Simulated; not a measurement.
**Single-point calculation of Al8O**

The run: single-point calculation of Al8O (defect cell, 9 atoms in the cell). Method and program: DFT PBEsol+D3(BJ), scalar-relativistic, plane waves, PAW, PAW set soft_1, no spin polarisation.

The structure derives from a Materials Project entry. Figures and captions count atoms from 1; the log counts them from 0 in places.

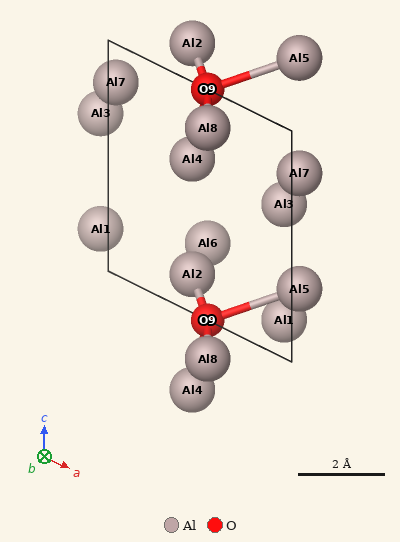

**Figure 1.** The input geometry (ball-and-stick view of the cell of the calculation, along the b axis; atoms are numbered from 1 in the order of the input).

**The input**
```yaml
crystal:
  lattice:
    - [1.3949560582, -2.4161347672, -4.6470928961]
    - [1.3949560582, -2.4161347672, 4.6470928961]
    - [-5.579824233, 1.0e-10, 0.0]
  atoms:
    - { symbol: Al, position: [0.9583333333, 0.7083333333, 0.1666666667] }
    - { symbol: Al, position: [0.4583333333, 0.2083333333, 0.1666666667] }
    - { symbol: Al, position: [0.9583333333, 0.7083333333, 0.6666666667] }
    - { symbol: Al, position: [0.4583333333, 0.2083333333, 0.6666666667] }
    - { symbol: Al, position: [0.0416666667, 0.2916666667, 0.3333333333] }
    - { symbol: Al, position: [0.5416666667, 0.7916666667, 0.3333333333] }
    - { symbol: Al, position: [0.0416666667, 0.2916666667, 0.8333333333] }
    - { symbol: Al, position: [0.5416666667, 0.7916666667, 0.8333333333] }
    - { symbol: O, position: [0.5416988329, 0.0416988329, 6.43325e-05] }
basis:
  ecutwfc: 420
kpoints:
  mp_grid: { grid: [8, 8, 8] }
hamiltonian:
  xc: pbesol
  pseudopotentials: { kind: paw, paw: { folder: soft_1 } }
  dispersion: d3bj
scf:
  occupations: { method: gaussian, width: 0.15 }
output:
  forces: true
  stress: true
  eigenvalues: true
  write_density: true
  write_potential: true
  elf: true
  volumetric_format: npy
```

Launched with:
```bash
dft run input.yaml --threads 4 --pin off --max-ram 8192MiB --backend cpu --events-out ev --progress --plain --runs-dir out
```

**Log**
```
Warning: [file] the record states the generating functional pbe (its physics header spells it `PBE`), which answers neither for hamiltonian.xc's functional nor for the pbesol family's — results may be inconsistent (PPs are generated against a specific XC)
Warning: [file] the record states the generating functional pbe (its physics header spells it `PBE`), which answers neither for hamiltonian.xc's functional nor for the pbesol family's — results may be inconsistent (PPs are generated against a specific XC)
Engine: dft, x86_64-unknown-linux-gnu
Pseudopotentials: kind: paw
Pseudopotential: Al, paw, valence charge 3, recommended cutoff 420 eV (normal), [file]
Pseudopotential: O, paw, valence charge 6, recommended cutoff 420 eV (normal), [file]
Functional definition: PBEsol
  exchange = pbesol_x
  correlation = pbesol_c
Crystal: 9 atoms, lattice volume = 125.301 Å³
Basis set: ecut = 420 eV, 2455 PW (Γ), exchange–correlation on 80×80×80 points (8 copies of the dense FFT grid, shifted against one another)
Bands: 24, of which v1, the nominal top of the filled ones, is band 15 counted from 1 (14 counted from 0)
Symmetry: 1 space group operations
Space group: P1 (ITA 1), of the structure as read, at distance tolerance 5.0e-5 Å
k-points: 260 of 512 (time reversal used)
Non-local potential: Al, projectors of the file, l = 0: 2, l = 1: 2, l = 2: 1
Non-local potential: O, projectors of the file, l = 0: 2, l = 1: 2, l = 2: 1
PAW form: soft (Blöchl's): semilocal exchange-correlation on the pseudo side does not see the compensation charge
PAW frozen core: Al, regenerated for the run's functional, and the local potential with it (the file was generated under x = pbe(κ = 0.804, μ = 0.2195149727645171), c = pbe(β = 0.06672455060314922))
PAW frozen core: O, regenerated for the run's functional, and the local potential with it (the file was generated under x = pbe(κ = 0.804, μ = 0.2195149727645171), c = pbe(β = 0.06672455060314922))
PAW one-centre angular grid: Al, 110 points (default); XC on 64 Gauss nodes
PAW one-centre angular grid: O, 110 points (default); XC on 64 Gauss nodes
Initial density: superposition of atomic densities (chi_scale 0.1, normalization cell, long waves kept (reshape's long-wave potential 0.19 eV rms))
Initial wavefunctions: pseudopotential atomic-orbital guess
Functional: x = pbesol(κ = 0.804, μ = 0.12345679012345678), c = pbesol(β = 0.046)
SCF iter   1: F=—  HF=-4756.754374 eV  |F-HF|=—  |Δ(HF+E_count)|=         —  Δρ=4.57e-2  dr2=5.41e0  ethr=3.10e-3  ⟨swp⟩=7.2  Hψ=36360  notcnv=0
preconditioner: auto → Kerker (q_TF=auto, 2.150 Å⁻¹)  [metal: Δε(μ)=0.002 eV  Ē_g=7.695 eV  σ=0.150 eV  W_gap=0.01  n_scr=16 (ndim 8)  ℏωp=17.6 eV  f_vac=0.000  D(μ)=3.34/eV (n_scr^D=16)]
SCF iter   2: F=—  HF=-4755.621436 eV  |F-HF|=—  |Δ(HF+E_count)|=    1.13e0  Δρ=2.85e-2  dr2=1.87e0  ethr=3.10e-3  ⟨swp⟩=2.8  Hψ=13368  notcnv=0  defer=640
SCF iter   3: F=—  HF=-4755.009766 eV  |F-HF|=—  |Δ(HF+E_count)|=   6.12e-1  Δρ=1.92e-2  dr2=4.68e-1  ethr=3.10e-3  ⟨swp⟩=2.0  Hψ=11865  notcnv=0  defer=636
SCF iter   4: F=—  HF=-4754.903376 eV  |F-HF|=—  |Δ(HF+E_count)|=   1.06e-1  Δρ=3.16e-3  dr2=1.16e-2  ethr=1.56e-3  ⟨swp⟩=2.4  Hψ=11449  notcnv=0  defer=630
SCF iter   5: F=—  HF=-4754.899611 eV  |F-HF|=—  |Δ(HF+E_count)|=   3.77e-3  Δρ=7.93e-4  dr2=5.03e-4  ethr=3.85e-5  ⟨swp⟩=2.3  Hψ=11359  notcnv=0  defer=624
SCF iter   6: F=—  HF=-4754.899462 eV  |F-HF|=—  |Δ(HF+E_count)|=   1.48e-4  Δρ=7.12e-5  dr2=7.30e-6  ethr=1.68e-6  ⟨swp⟩=2.5  Hψ=8411  notcnv=0  defer=624
SCF iter   7: F=—  HF=-4754.899451 eV  |F-HF|=—  |Δ(HF+E_count)|=   1.17e-5  Δρ=9.25e-6  dr2=1.38e-7  ethr=2.43e-8  ⟨swp⟩=2.4  Hψ=8939  notcnv=0  defer=624
SCF iter   8: F=-4754.899451 eV  HF=-4754.899451 eV  |F-HF|=7.41e-10  |Δ(HF+E_count)|=   3.19e-8  Δρ=1.24e-6  dr2=1.63e-9  ethr=3.33e-10  ⟨swp⟩=14.6  Hψ=44305  notcnv=0
SCF 1 converged in 8 iterations: F = -4754.899451 eV  dr2 = 1.63e-9
  greatest PAW one-centre occupation: 0.906 electrons in one spin orbital (limit 2), on the O atom at site 8 (counted from 0), in its partial waves of l = 0
```

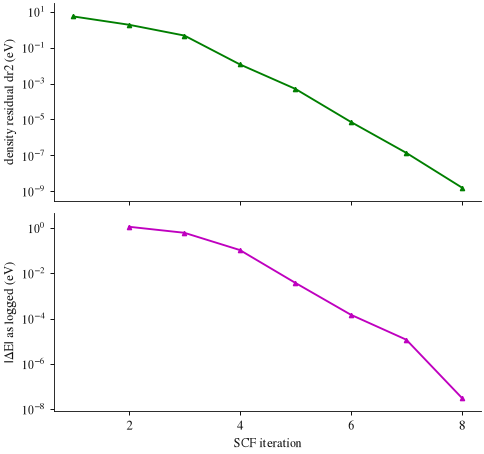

**Figure 2.** Convergence of the self-consistent field: density residual dr2 and size of the energy change against the SCF iteration. The residual falls at every step.

```
SCF converged after 8 iterations
Free energy (F): -4754.899451 eV
Harris-Foulkes:  -4754.899451 eV  (|F-HF|=7.41e-10)
Internal energy: -4754.858689 eV  (E = F + TS)
E sigma→0 (E₀):  -4754.879070 eV
Entropy (-TS):   -0.040761 eV (-4.529 meV/atom)
Fermi energy:    9.131646 eV
--- Per-component energies (eV) ---
  E_band       = 80.673693
  E_kinetic    = 378.479322
  E_local      = -549.454899  (includes V_loc(G=0)·N_el)
  E_nonlocal   = 142.072369
  E_hartree    = 261.649722
  E_xc         = -378.409393
  E_vxc        = -336.004279  (∫ρ·V_xc dr)
  E_paw        = -3816.825217  (= ΣΔE_a)
  E_vpaw       = -77.719004  (= ΣTr[D̂ρ^β])
  E_aug_tail   = 0.000813  (compensation charges beyond the density's cutoff)
  E_ewald      = -789.700822
  E_disp       = -2.858985  (pairwise vdW)
  E_core_change = 0.188400  (= ΣΔE_core)
  E_smearing   = -0.040761  (= −TS)
  E_closure    = 0.000000  (closes the sum)
  Σ components = -4754.899451   (vs F -4754.899451, Δ=0.00e0)
--- Forces (eV/Å), atoms counted from 1 ---
  atom   1  Al     0.11241549    -0.50859639     0.27960203
  atom   2  Al    -9.51330813    -2.34098039    13.53204917
  atom   3  Al     0.25926718     0.89902736     0.38831712
  atom   4  Al     0.79448230    -0.05878497     0.32011744
  atom   5  Al    -0.34618470    -0.71719328    -0.32006998
  atom   6  Al    -0.90848393     0.22517681    -0.38843527
  atom   7  Al     0.38446260    -0.35147403    -0.27934838
  atom   8  Al     6.77506092     7.05620661   -13.50216760
  atom   9  O      2.44229331    -4.20339040    -0.03006444
  max |Σ_I F_I| component: 8.68e-6 eV/Å
--- Stress (GPa, compression-positive) ---
       20.388342       5.566235     -19.913700
        5.566233      13.950355     -11.488248
      -19.913697     -11.488250      40.999292
  P = ⅓ Tr σ = 25.1127 GPa (251.127 kbar)
--- Band table (eV; the first three rows and the last of 260) ---
  k-point 0: bands = ["-13.6676", "-1.7400", "-0.7388", "-0.1844", "0.4159", "3.8905", "4.4227", "4.4345", "4.8144", "5.0270", "5.3711", "5.4866", "5.6408", "6.6335", "7.1173", "8.5917", "8.8296", "10.6784", "10.8414", "11.2056", "12.7831", "15.6538", "16.1673", "16.3093"]
  k-point 1: bands = ["-13.6667", "-1.7323", "-0.7157", "-0.1532", "0.3917", "3.0947", "4.3695", "4.6411", "4.6679", "5.3580", "5.4144", "5.7712", "6.2277", "6.6031", "6.9940", "8.7783", "9.1370", "9.8280", "10.4286", "12.1937", "13.5024", "14.6923", "14.8283", "14.9740"]
  k-point 2: bands = ["-13.6644", "-1.7090", "-0.6620", "-0.0694", "0.3384", "2.2355", "4.2191", "4.4135", "4.6123", "5.5548", "5.6618", "5.9722", "7.0556", "7.2865", "7.5636", "8.6941", "8.9935", "9.2625", "10.8540", "13.0854", "13.1634", "13.1808", "13.6903", "14.7192"]
  k-point 259: bands = ["-13.6549", "-1.2180", "-0.8990", "-0.0517", "0.8764", "1.6793", "2.2047", "2.9916", "3.9432", "4.1177", "7.6175", "8.3098", "8.3788", "8.6621", "9.5656", "10.1436", "10.1788", "10.5880", "12.2398", "12.7572", "12.8105", "13.3266", "13.7387", "13.8506"]
```

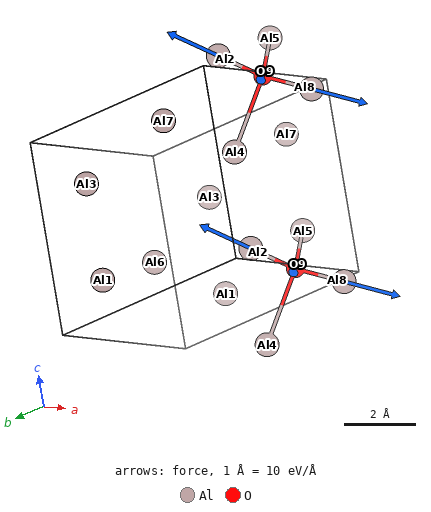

**Figure 3.** Forces on the atoms as blue arrows (ball-and-stick view of the cell of the calculation, seen at an oblique angle; atoms are numbered from 1 in the order of the input); the smallest are left out. The largest act on Al2 (16.71 eV/Å); Al8 (16.67 eV/Å). The geometry is not a stationary point of this energy.

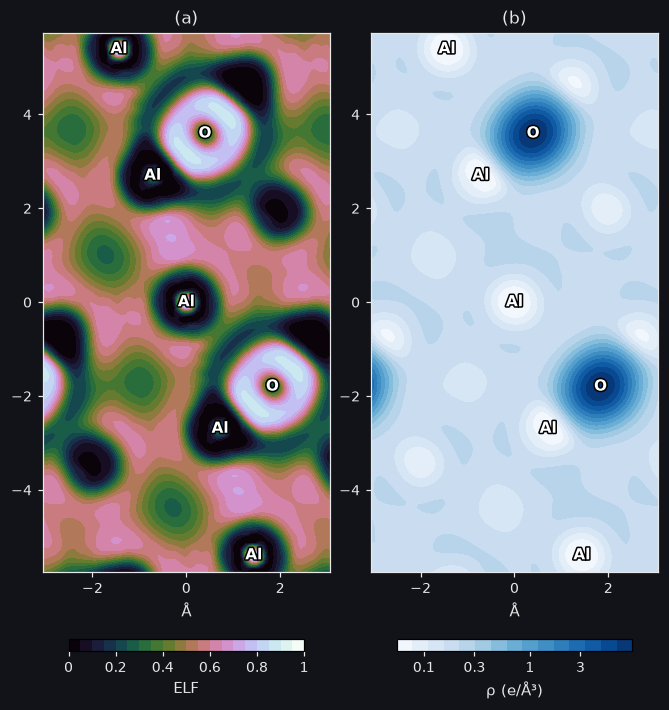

**Figure 4.** (a) electron localisation function; (b) valence charge density (pseudo) on the (100) plane of the calculation cell. Atoms in the plane: Al and O. Al–O (1.43 Å): ρ is about 1.4 e/Å³ halfway; the ELF is about 0.80 at the midpoint. Away from the nuclei the density in this plane falls to 0.13 e/Å³ at its lowest. In a PAW calculation such maps are meaningful between the atoms, not at the nuclei.

**Results in brief**

- outcome: converged
- electrons treated: 30
- free energy: −4754.8995 eV
- Fermi energy: 9.132 eV
- gap on the k-point mesh: none (metallic)
- pressure: 25.11 GPa
- largest force (length of the vector): 16.706 eV/Å
- hardware: 4 threads of Intel Xeon (Sapphire Rapids), 32 GiB of memory available, shared host
- wall time: 13 s (CPU time 50 s)
- peak memory: 0.96 GiB

**Remarks**

Warnings of the run: the PAW datasets were made with another functional.
